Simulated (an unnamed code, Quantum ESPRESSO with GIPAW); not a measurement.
# ¹⁷O MAS NMR of AlPO₄ at two fields

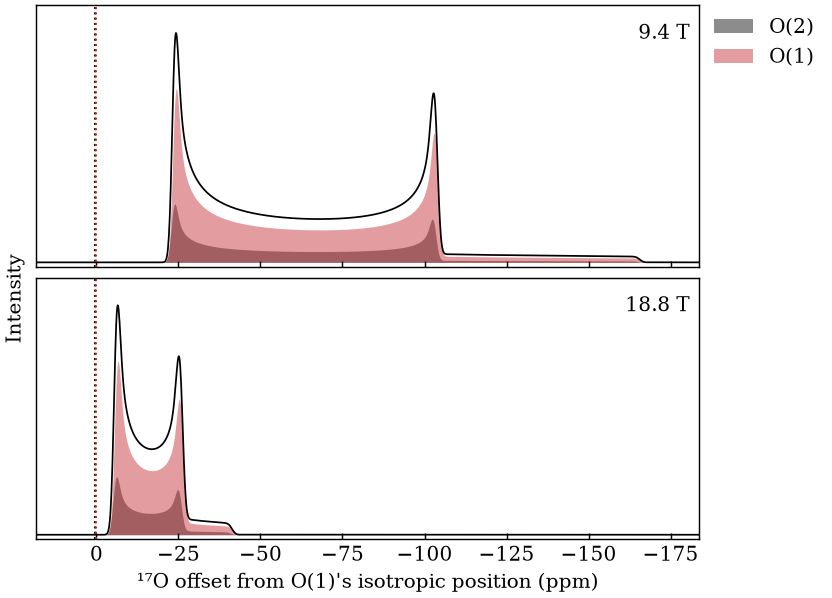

AlPO₄, hexagonal, space group P6₃mc (No. 186). The magnetic shielding tensors come from a GIPAW calculation (PBEsol, Quantum ESPRESSO), after the atoms had been relaxed in the given cell. The field gradients at the nuclei come from a PBEsol calculation by the unnamed code on the same atoms. ¹⁷O has spin 5/2. Drawn is its central transition under fast spinning, to second order in the quadrupolar coupling, with 2.0 ppm of broadening; dotted lines mark the isotropic shifts.

| site | neighbours | atoms in the computed cell | offset (ppm) | C_Q (MHz) | η |
| --- | --- | --- | --- | --- | --- |
| O(2) | the bridge Al–O–P (angle 180°) | 2 | 0.4 | 5.70 | 0.00 |
| O(1) | the bridge Al–O–P (angle 180°) | 6 | 0.0 | 5.71 | 0.00 |

Each site gives one such line: its steps and horns come from crystallites in all orientations, not from several sites. The second-order effect pulls the line to the right of its isotropic position, the centre of gravity of O(1) by 66.3 ppm at 9.4 T and by 16.6 ppm at 18.8 T. In ppm it falls with the square of the field, so the width shrinks by the same factor, 4.0. NMR of AlPO₄ has been measured on another structure (R3̄). A first run gave the cell a pressure of 22 GPa, so it stands for a compressed form.

Wall times in the study that this comes from, which may hold more runs than are used here (PBEsol, AlPO4, 12 atoms), on shared hosts:

| program | run | k-mesh | cutoff | hardware | wall time |
| --- | --- | --- | --- | --- | --- |
| unnamed code | SCF and fields at the nuclei | 4×4×2 | 420 eV | 4 threads of Arm Neoverse V1 | 2.2 s |

Each time is that of one step. Some steps read the files of earlier runs, which need not all be listed here.

[This study's Quantum ESPRESSO runs used a patched development version (8.0dev).]
